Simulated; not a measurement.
# Structure of Pt₅P₂

Pt₅P₂, monoclinic, space group C2/c (No. 15); a = 10.881 Å, b = 5.409 Å, c = 7.464 Å and β = 99.7°. Cell and atoms were relaxed with r²SCAN.

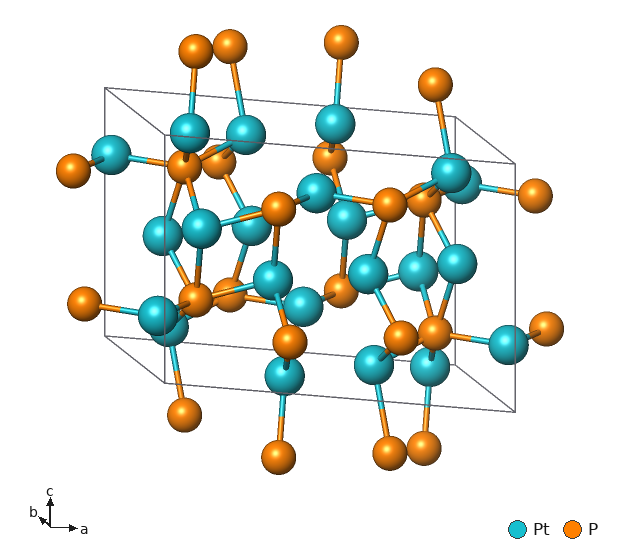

Thin lines mark the conventional cell. Atoms beyond the cell are drawn where they complete the neighbours of those inside.

Of the 20 Pt atoms in the cell, 12 have two P neighbours, 2.33–2.38 Å away. The other 8 have three P neighbours, two at 2.31–2.40 Å and one at 2.60 Å. Each P is bound to six Pt. The bonds link all atoms into one three-dimensional net.

The conventional cell holds 4 formula units in 433.0 Å³, which makes a density of 15.91 g/cm³. The run says nothing on whether this crystal structure is the stable one.

Cost of the run (cell relaxation, r2SCAN, P2Pt5, 14 atoms, k-mesh 8×8×6, cutoff 500 eV): 5.7 min of wall time on 4 threads of Arm Neoverse V1, shared host.
